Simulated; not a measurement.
# ε₂ of GaN by r²SCAN, LDA and PBE

GaN, hexagonal, space group P6₃mc (No. 186); a = 3.180 Å and c = 5.166 Å. The same cell was run with r²SCAN, LDA and PBE on 9 × 9 × 5 k-points, from independent transitions between the bands. The plot shows ε₂ for a field along the optic axis.

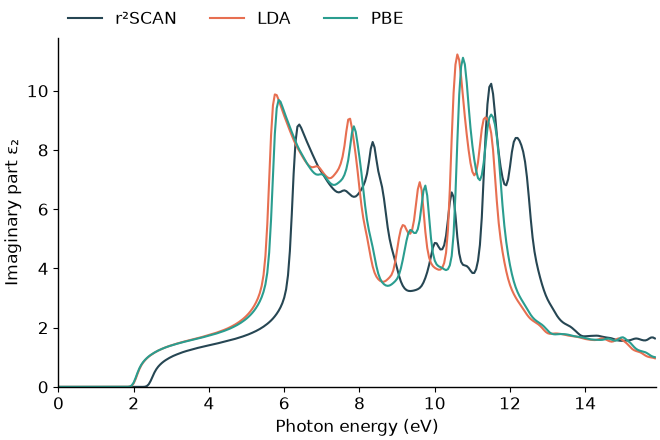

| functional | smallest vertical gap (eV) | ε∞, field along the optic axis |
| --- | --- | --- |
| r²SCAN | 2.38 | 5.41 |
| LDA | 1.97 | 6.10 |
| PBE | 1.96 | 6.00 |

r²SCAN opens the widest vertical gap, 2.38 eV, 0.42 eV more than PBE, and has the lowest ε∞. Small bumps can be left over from the k-mesh. The attraction between electron and hole is left out; it would move strength to lower energies. Local fields are left out. All of these functionals as a rule give too small a gap.

Values given without a source come from calculations.

Wall times of the underlying runs (SCF and optical response, GaN, 4 atoms, k-mesh 8×8×5, dense mesh 9×9×5), all on 4 threads of Intel Xeon Platinum 8488C (Sapphire Rapids), shared host:

| level | cutoff | wall time |
| --- | --- | --- |
| PBE | 420 eV | 26 s |
| LDA | 420 eV | 26 s |
| r2SCAN | 500 eV | 32 s |
